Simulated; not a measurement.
## Run report: SiNH$_{2}$Cl$_{3}$, single-point calculation

SiNH$_{2}$Cl$_{3}$, multiplicity 9, SMILES N[Si](Cl)(Cl)Cl, computed with UKS CAM-B3LYP/cc-pVDZ.

Some settings of this run were made unusual or wrong on purpose. The geometry comes from this level: PBE0-D4/def2-TZVP. Figures and captions count atoms from 1; the log counts them from 0 in places.

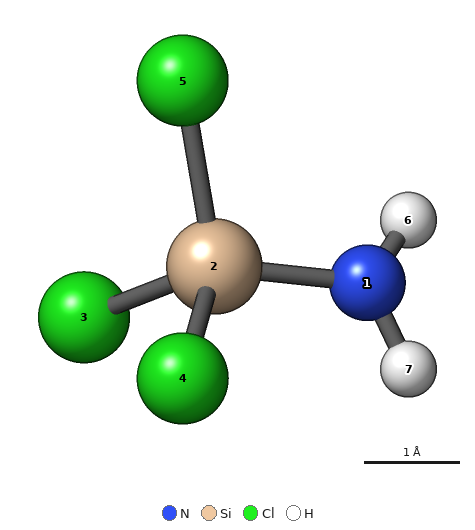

*The structure as given in the input (ball-and-stick view, seen at a tilt; atoms are numbered from 1 in the order of the input).*

Bond lengths as drawn: Cl–Si 2.03 to 2.04 Å, H–N 1.01 Å and N–Si 1.68 Å.

Input:
```yaml
crystal:
  periodic: [false, false, false]
  atoms:
    - {symbol: N, position_ang: [0.063975, 0.907950, 0.637815]}
    - {symbol: Si, position_ang: [-0.036920, -0.422904, -0.387652]}
    - {symbol: Cl, position_ang: [0.347498, -2.230365, 0.482922]}
    - {symbol: Cl, position_ang: [-1.926714, -0.514458, -1.127058]}
    - {symbol: Cl, position_ang: [1.324484, -0.184171, -1.876285]}
    - {symbol: H, position_ang: [0.958160, 1.270223, 0.925615]}
    - {symbol: H, position_ang: [-0.669183, 1.105827, 1.298844]}
basis:
  gaussian: {orbitals: cc-pVDZ, nuclear_model: gaussian}
magnetization: {spin_polarized: true, initial_magnetization: 8}
hamiltonian: {xc: {name: CAM-B3LYP}}
output: {forces: true}
```

Hardware: 4 threads of Intel Xeon, 15 GiB of memory available, shared host.

Launched with:
```bash
dft run in.yaml --threads 4 --pin off --events-out ev --progress --plain --max-ram 10444MiB
```

What the program printed:
```
Functional definition: CAM-B3LYP
  name "CAM-B3LYP"
  cite "Yanai, Tew & Handy, Chem. Phys. Lett. 393, 51 (2004) doi:10.1016/j.cplett.2004.06.011"
  cite "Iikura, Tsuneda, Yanai & Hirao, J. Chem. Phys. 115, 3540 (2001) doi:10.1063/1.1383587"
  cite "Becke, Phys. Rev. A 38, 3098 (1988) doi:10.1103/PhysRevA.38.3098"
  cite "Lee, Yang & Parr, Phys. Rev. B 37, 785 (1988) doi:10.1103/PhysRevB.37.785"
  cite "Vosko, Wilk & Nusair, Can. J. Phys. 58, 1200 (1980) doi:10.1139/p80-159"
  parameter alpha = 0.19
  parameter beta = 0.46
  parameter omega = 0.33/bohr
  parameter ac = 0.81
  # Exact exchange under (alpha + beta erf(omega r))/r, Becke's under what is left of 1/r.
  exchange = (1 - alpha - beta)*b88_x + beta*b88_x_sr(omega) + alpha*exact_x + beta*exact_x_lr(omega)
  correlation = (1 - ac)*vwn5_c + ac*lyp_c
989 factors; integrals over basis functions are off by at most 1.3e-3 eV
290 factors; integrals over basis functions are off by at most 7.0e-6 eV
mean field evaluation 1: about -46923.4943 eV, gradient 5.1e1 eV
mean field evaluation 2: about -46860.7596 eV, gradient 1.0e2 eV
mean field evaluation 4: about -46939.5113 eV, gradient 1.0e1 eV
mean field evaluation 8: about -46940.7260 eV, gradient 1.6e0 eV
mean field evaluation 16: about -46941.5486 eV, gradient 1.9e-1 eV
mean field evaluation 32: about -46941.5803 eV, gradient 5.7e-2 eV
mean field evaluation 64: about -46941.6000 eV, gradient 8.4e-2 eV
mean field -46941.60405158 eV, -1725.0721307336 hartree, gradient 1.1e-7 eV, S^2 20.009532; 6 other end points of the search recorded, 0 dependent functions left out
the calculation of the forces begins
reference -46941.60416418 eV, -1725.0721348717 hartree; 41, 33 occupied and 55, 63 virtual orbitals, 989 factors
Total energy: -46941.60416418 eV, -1725.0721348717 hartree
Atom 0 at     0.063975     0.907950     0.637815 Å, force     0.275891     3.698503     2.808712 eV/Å
Atom 1 at    -0.036920    -0.422904    -0.387652 Å, force     0.253780     1.497069     1.154540 eV/Å
Atom 2 at     0.347498    -2.230365     0.482922 Å, force     1.830625    -8.615821     4.266252 eV/Å
Atom 3 at    -1.926714    -0.514458    -1.127058 Å, force    -9.406323    -0.483282    -3.651567 eV/Å
Atom 4 at     1.324484    -0.184171    -1.876285 Å, force     6.750505     1.135862    -7.383958 eV/Å
Atom 5 at     0.958160     1.270223     0.925615 Å, force     2.513136     1.613187     0.826916 eV/Å
Atom 6 at    -0.669183     1.105827     1.298844 Å, force    -2.217613     1.154482     1.979104 eV/Å
Dipole moment:    -0.032116    -0.319717    -0.297423 e Å
```

Outcome:

- outcome: converged
- total energy: −46941.6042 eV
- ⟨S²⟩: 20.010
- SCF solution under orbital rotations: stable
- largest force (length of the vector): 10.102 eV/Å
- dipole moment: 2.10 D
- wall time: 11 s (CPU time 36 s)
- peak memory: 0.46 GiB

This input holds a deliberate fault: spin. The run converged all the same; its numbers are those of the faulty input and shouldn't be used.
